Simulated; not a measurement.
## Single-point calculation, with input and output: Ti3O (part 1 of 2)

The run: single-point calculation of Ti3O (slab, 4 atoms in the cell). Method and program: DFT PBE, scalar-relativistic, plane waves, PAW, PAW set soft_1, spin-polarised.

The structure derives from an entry of the Crystallography Open Database. Figures and captions count atoms from 1; the log counts them from 0 in places.

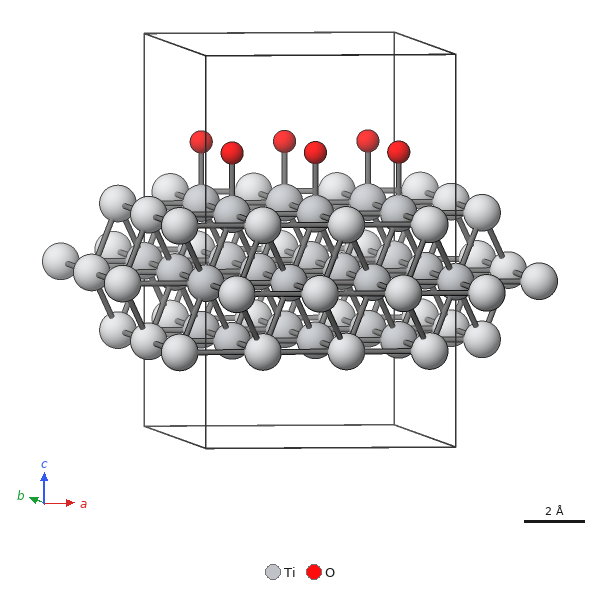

Fig. 1: The structure as given in the input (ball-and-stick view of the 3 × 2 repeat of the cell, with the vacuum cut short, seen slightly off an axis; neighbours outside the cell are drawn fainter). An atom can appear more than once, as a periodic image.

**Summary**

- outcome: converged
- electrons treated: 42
- free energy: −8062.5892 eV
- work function, top face: 8.97 eV
- work function, bottom face: 4.09 eV
- Fermi energy: 0.364 eV
- gap on the k-point mesh: none (metallic)
- net moment of the cell: 1.87 μB
- integrated absolute moment: 2.77 μB
- work function (upper face): 8.97 eV
- largest force (length of the vector): 4.396 eV/Å
- hardware: 1 thread of Arm Neoverse V1, 24 GiB of memory available, shared host
- wall time: 81 s
- peak memory: 0.53 GiB

**Remarks**

The electronic state found may not be the lowest one.

**Input**
```yaml
crystal:
  lattice:
    - [2.8192036097, 0.0, 0.0]
    - [-0.9397345366, 2.6579706532, 0.0]
    - [0.0, 0.0, 21.3263781265]
  atoms:
    - { symbol: Ti, position: [0.5, 0.5, 0.1875611497] }
    - { symbol: Ti, position: [0.0, 0.0, 0.2892850622] }
    - { symbol: Ti, position: [0.5, 0.5, 0.3904262635] }
    - { symbol: O, position: [0.5, 0.5, 0.4884269642], spin: 2.0 }
basis:
  ecutwfc: 420
kpoints:
  mp_grid: { grid: [10, 10, 1] }
hamiltonian:
  xc: pbe
  pseudopotentials: { kind: paw, paw: { folder: soft_1 } }
scf:
  occupations: { method: gaussian, width: 0.1 }
output:
  forces: true
  eigenvalues: true
  populations: true
magnetization:
  spin_polarized: true
efield:
  axis: 3
  dipole_correction: true
  ramp_width: 0.04
```

Command:
```bash
dft run input.yaml --threads 1 --pin off --max-ram 3072MiB --backend cpu --events-out ev --progress --plain --runs-dir out
```

**Log**
```
Engine: dft, aarch64-unknown-linux-gnu
Pseudopotentials: kind: paw
Pseudopotential: Ti, paw, valence charge 12, recommended cutoff 420 eV (normal), [file]
Pseudopotential: O, paw, valence charge 6, recommended cutoff 420 eV (normal), [file]
Functional definition: PBE
  parameter kappa = 0.804
  parameter beta = 0.06672455060314922
  exchange = pbe_x(kappa = kappa, mu = beta*pi^2/3)
  correlation = pbe_c(beta = beta)
Crystal: 4 atoms, lattice volume = 159.806 Å³
Basis set: ecut = 420 eV, 3149 PW (Γ), exchange–correlation on 40×40×288 points (8 copies of the dense FFT grid, shifted against one another)
Bands: 27, of which v1, the nominal top of the filled ones, is band 21 counted from 1 (20 counted from 0)
Symmetry: 4 space group operations
k-points: 31 of 100
Non-local potential: Ti, projectors of the file, l = 0: 3, l = 1: 2, l = 2: 3, l = 3: 1
Non-local potential: O, projectors of the file, l = 0: 2, l = 1: 2, l = 2: 1
PAW form: soft (Blöchl's): semilocal exchange-correlation on the pseudo side does not see the compensation charge
PAW one-centre angular grid: Ti, 590 points (default); XC on 64 Gauss nodes
PAW one-centre angular grid: O, 110 points (default); XC on 64 Gauss nodes
Initial density: superposition of atomic densities (neutral atoms: chi_scale 0, normalization atom)
Starting moments: Σ|m| = 2 μB on 1 of 4 sites
Initial wavefunctions: pseudopotential atomic-orbital guess
Functional: x = pbe(κ = 0.804, μ = 0.2195149727645171), c = pbe(β = 0.06672455060314922)
```
